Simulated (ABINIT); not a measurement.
Cu: optical-spectrum calculation (part 1 of 2)

Cu (1 atom in the cell), computed with Kohn-Sham DFT of a periodic cell, PBEsol, PseudoDojo NC SR PBEsol v0.4.1 standard, no spin polarisation (ABINIT 10.8.3).

The structure derives from a Materials Project entry.

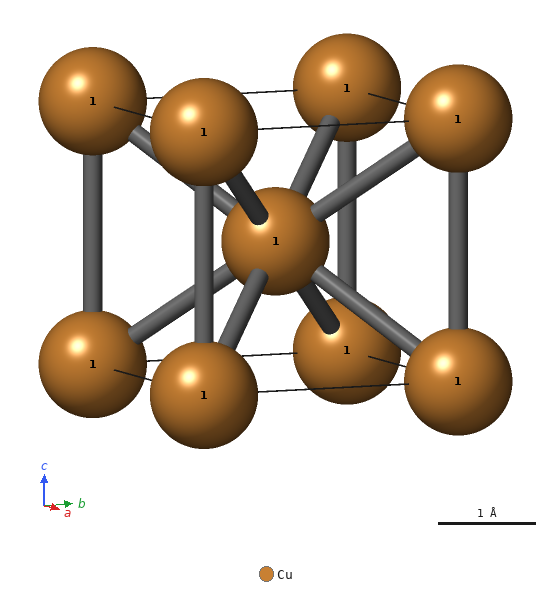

Fig. 1: The structure (ball-and-stick view of the cell 2 times as large as that of the calculation, set on its symmetry axes, seen slightly off an axis; atoms are numbered from 1 in the order of the input). An atom can appear more than once, as a periodic image.

Input:
```
# Datasets
ndtset 3

# Pseudopotentials
pp_dirpath "./"
pseudos "Cu.upf"

# Structure
acell 3*1.0 Angstrom
rprim
    -1.4427933200     1.4427933200     1.3760814500
     1.4427933200    -1.4427933200     1.3760814500
     1.4427933200     1.4427933200    -1.3760814500
ntypat 1
znucl 29
natom 1
typat 1
xred
            0.0            0.0            0.0

# Plane-wave basis
ecut 42.0

# k points
ngkpt 20 20 20
nshiftk 1
shiftk 0.0 0.0 0.0
istwfk *1

# Exchange and correlation
ixc -116133

# Bands and occupations
occopt 7
tsmear 0.136 eV

# SCF cycle
nstep 80

# Output
iomode 3
prteig 0
prtebands 0

# Dataset 1: ground state
nband1 14
tolvrs1 1.0e-12
prtden1 1
prtwf1 0
kptopt1 1

# Dataset 2: empty bands at fixed density
iscf2 -3
getden2 1
nband2 22
nbdbuf2 4
tolwfr2 1.0e-12
nstep2 120
prtden2 0
kptopt2 1

# Dataset 3: wave functions and velocity matrix elements in the full zone
optdriver3 8
wfk_task3 "wfk_optics_fullbz"
getwfk3 2
nband3 18
kptopt3 1
prtevk3 1
inclvkb3 2
```

File optic.abi:
```
&FILES
 ddkfile_1 = 'runo_DS3_1_EVK.nc',
 ddkfile_2 = 'runo_DS3_2_EVK.nc',
 ddkfile_3 = 'runo_DS3_3_EVK.nc',
 wfkfile = 'runo_DS3_WFK.nc'
/
&PARAMETERS
 broadening = 0.005512,
 domega = 0.002,
 maxomega = 0.8,
 scissor = 0.000000,
 tolerance = 0.002
/
&COMPUTATIONS
 num_lin_comp = 2,
 lin_comp = 11,33,
 num_nonlin_comp = 0
/
```

Hardware: 4 threads of Arm Neoverse V2, 24 GiB of memory available, shared host.

Launched with:
```bash
mpirun --bind-to none -np 4 abinit run.abi > log 2>&1
optic optic.abi > optic.log 2>&1
```

Output:
```
.Version 10.8.3 of ABINIT
 DATASET    1 : space group I4/m m m (#139); Bravais tI (body-center tetrag.)
================================================================================
 Values of the parameters that define the memory need for DATASET  1.
     intxc =       0    ionmov =       0      iscf =       7    lmnmax =       6
     lnmax =       6     mgfft =      30  mpssoang =       3    mqgrid =    3001
     natom =       1  nloc_mem =       1    nspden =       1   nspinor =       1
    nsppol =       1      nsym =      16    n1xccc =    2501    ntypat =       1
    occopt =       7   xclevel =       2
       mpw =        1028          nfft =       27000          nkpt =         641
================================================================================
================================================================================

 DATASET    2 : space group I4/m m m (#139); Bravais tI (body-center tetrag.)
================================================================================
 Values of the parameters that define the memory need for DATASET  2.
     intxc =       0    ionmov =       0      iscf =      -3    lmnmax =       6
     lnmax =       6     mgfft =      30  mpssoang =       3    mqgrid =    3001
     natom =       1  nloc_mem =       1    nspden =       1   nspinor =       1
    nsppol =       1      nsym =      16    n1xccc =    2501    ntypat =       1
    occopt =       7   xclevel =       2
       mpw =        1028          nfft =       27000          nkpt =         641
================================================================================
================================================================================

 DATASET    3 : space group I4/m m m (#139); Bravais tI (body-center tetrag.)
================================================================================
 Values of the parameters that define the memory need for DATASET  3.
     intxc =       0    ionmov =       0      iscf =       7    lmnmax =       6
     lnmax =       6     mgfft =      30  mpssoang =       3    mqgrid =    3001
     natom =       1  nloc_mem =       1    nspden =       1   nspinor =       1
    nsppol =       1      nsym =      16    n1xccc =    2501    ntypat =       1
    occopt =       7   xclevel =       2
       mpw =        1028          nfft =       27000          nkpt =         641
================================================================================
================================================================================

--------------------------------------------------------------------------------
------------- Echo of variables that govern the present computation ------------
--------------------------------------------------------------------------------
 -outvars: echo values of preprocessed input variables --------
            acell      1.8897261259E+00  1.8897261259E+00  1.8897261259E+00 Bohr
              amu      6.35460000E+01
             ecut      4.20000000E+01 Hartree
           getden1          0
           getden2          1
           getden3          0
           getwfk1          0
           getwfk2          0
           getwfk3          2
             iscf1          7
             iscf2         -3
             iscf3          7
                       outvar_i_n : Printing only first  50 k-points.
              ixc     -116133
           jdtset        1    2    3
                       outvar_i_n : Printing only first  50 k-points.
         kptrlatt       20    0    0      0   20    0      0    0   20
          kptrlen      9.30152707E+01
            natom           1
            nband1         14
            nband2         22
            nband3         18
           nbdbuf1          0
           nbdbuf2          4
           nbdbuf3          0
           ndtset           3
            ngfft          30      30      30
             nkpt         641
            nstep1         80
            nstep2        120
            nstep3         80
             nsym          16
           ntypat           1
                       prtocc : prtvol=0, do not print more k-points.
                       prtocc : prtvol=0, do not print more k-points.
                       prtocc : prtvol=0, do not print more k-points.
           occopt           7
        optdriver1          0
        optdriver2          0
        optdriver3          8
           prtden1          1
           prtden2          0
           prtden3          1
        prtebands           0
           prteig           0
           prtevk1          0
           prtevk2          0
           prtevk3          1
            prtwf1          0
            prtwf2          1
            prtwf3          1
            rprim     -1.4427933200E+00  1.4427933200E+00  1.3760814500E+00
                       1.4427933200E+00 -1.4427933200E+00  1.3760814500E+00
                       1.4427933200E+00  1.4427933200E+00 -1.3760814500E+00
          spgroup         139
           tolvrs1     1.00000000E-12
           tolvrs2     0.00000000E+00
           tolvrs3     0.00000000E+00
           tolwfr1     0.00000000E+00
           tolwfr2     1.00000000E-12
           tolwfr3     0.00000000E+00
           tsmear      4.99790782E-03 Hartree
            typat      1
         wfk_task1          0
         wfk_task2          0
         wfk_task3          7
                       outvars : Printing only first  50 k-points.
            znucl       29.00000

================================================================================

 chkinp: Checking input parameters for consistency, jdtset=   1.

 chkinp: Checking input parameters for consistency, jdtset=   2.

 chkinp: Checking input parameters for consistency, jdtset=   3.

================================================================================
== DATASET  1 ==================================================================

--- !DatasetInfo
iteration_state: {dtset: 1, }
dimensions: {natom: 1, nkpt: 641, mband: 14, nsppol: 1, nspinor: 1, nspden: 1, mpw: 1028, }
cutoff_energies: {ecut:  42.0, pawecutdg:  -1.0, }
electrons: {nelect:   1.90000000E+01, charge:   0.00000000E+00, occopt:   7.00000000E+00, tsmear:   4.99790782E-03, }
meta: {optdriver: 0, ionmov: 0, optcell: 0, iscf: 7, paral_kgb: 0, }
...

 Real(R)+Recip(G) space primitive vectors, cartesian coordinates (Bohr,Bohr^-1):
 R(1)= -2.7264842  2.7264842  2.6004171  G(1)=  0.0000000  0.1833864  0.1922768
 R(2)=  2.7264842 -2.7264842  2.6004171  G(2)=  0.1833864  0.0000000  0.1922768
 R(3)=  2.7264842  2.7264842 -2.6004171  G(3)=  0.1833864  0.1833864  0.0000000
 Unit cell volume ucvol=  7.7323051E+01 bohr^3
 Angles (23,13,12)=  1.08218096E+02  1.08218096E+02  1.12007635E+02 degrees

 getcut: wavevector=  0.0000  0.0000  0.0000  ngfft=  30  30  30
         ecut(hartree)=     42.000   => boxcut(ratio)=   2.21330

 getcut : COMMENT -
  Note that boxcut > 2.2 ; recall that boxcut=Gcut(box)/Gcut(sphere) = 2
  is sufficient for exact treatment of convolution.
  Such a large boxcut is a waste : you could raise ecut
  e.g. ecut=   51.436181 Hartrees makes boxcut=2

--- Pseudopotential description ------------------------------------------------
- pspini: atom type   1  psp file is ./Cu.upf
  29.00000  19.00000  180301                  znucl, zion, pspdat
12 -116133 2 -1 1492                          pspcod,pspxc,lmax,lloc,mmax
     nproj     2     2     2

   4.11062967E+02                                ecore*ucvol(ha*bohr**3)
--------------------------------------------------------------------------------

================================================================================

--- !BeginCycle
iteration_state: {dtset: 1, }
solver: {iscf: 7, nstep: 80, nline: 4, wfoptalg: 0, }
tolerances: {tolvrs: 1.00E-12, }
...

     iter   Etot(hartree)      deltaE(h)  residm     vres2
 ETOT  1  -189.30558159452    -1.893E+02 6.477E-01 2.512E+02
 ETOT  2  -189.27921419755     2.637E-02 3.184E-01 5.871E+02
 ETOT  3  -189.45658540021    -1.774E-01 4.531E-02 2.574E-01
 ETOT  4  -189.45670870352    -1.233E-04 1.992E-03 4.178E-02
 ETOT  5  -189.45671766504    -8.962E-06 8.418E-04 1.084E-04
 ETOT  6  -189.45671770436    -3.932E-08 8.901E-04 8.299E-06
 ETOT  7  -189.45671770656    -2.198E-09 5.325E-04 6.743E-08
 ETOT  8  -189.45671770658    -1.947E-11 9.992E-04 6.482E-10
 ETOT  9  -189.45671770658    -8.527E-14 4.149E-04 1.576E-11
 ETOT 10  -189.45671770657     2.785E-12 7.564E-04 2.428E-13

 At SCF step   10       vres2   =  2.43E-13 < tolvrs=  1.00E-12 =>converged.

 Cartesian components of stress tensor (hartree/bohr^3)
  sigma(1 1)=  1.15109974E-04  sigma(3 2)=  0.00000000E+00
  sigma(2 2)=  1.15109974E-04  sigma(3 1)=  0.00000000E+00
  sigma(3 3)=  1.31741377E-04  sigma(2 1)=  0.00000000E+00
```

Cost: the ABINIT run behind this took 2.2 min (wall time) on 4 MPI ranks of Arm Neoverse V2. The machine was shared with other jobs.
